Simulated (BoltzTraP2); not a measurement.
# ZnCdSeS: the thermopower peaks and the band gap

ZnCdSeS, trigonal, space group P3m1 (No. 156), with a = 4.011 Å and c = 6.722 Å. Bands from the unnamed code with PBEsol, interpolated and summed by BoltzTraP2 with a constant relaxation time.

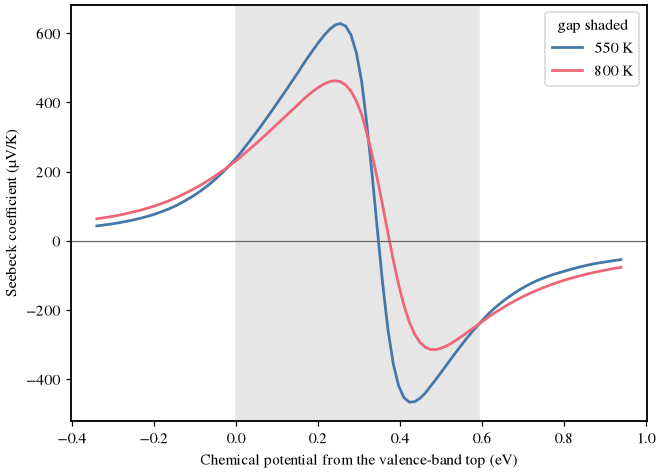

At 550 K S reaches 628 µV/K on the hole side of the gap and −467 µV/K on the electron side. It passes through zero at 0.35 eV, where the parts of holes and electrons cancel. The rule of Goldsmid and Sharp, E_g ≈ 2e|S|T at the largest |S|, gives 0.69 eV; the gap of these bands is 0.59 eV. The rule is rough where one side conducts better than the other, as here. PBEsol tends to make gaps too small, and the peaks with them. Spin–orbit coupling is left out; it would split the bands at the edges, which can change the curves for holes most. The structure is taken as given: this run doesn't tell whether it is the form that the compound takes at room conditions.

Values given without a source come from calculations.

Measured cost of this study's runs, whether or not they are used above (PBEsol, ZnCdSeS, 4 atoms), all on 2 threads of Intel Xeon 6975P-C (Granite Rapids), shared host:

| program | run | k-mesh | cutoff | dense mesh | wall time |
| --- | --- | --- | --- | --- | --- |
| unnamed code | cell relaxation | 12×12×6 | 420 eV | – | 26 s |
| unnamed code | SCF, dense-mesh levels and bands, from a saved state | 12×12×6 | 420 eV | 18×18×10 | 22 s |
| BoltzTraP2 | BoltzTraP2 interpolation and integration | – | – | 18×18×10 | 3.7 s |
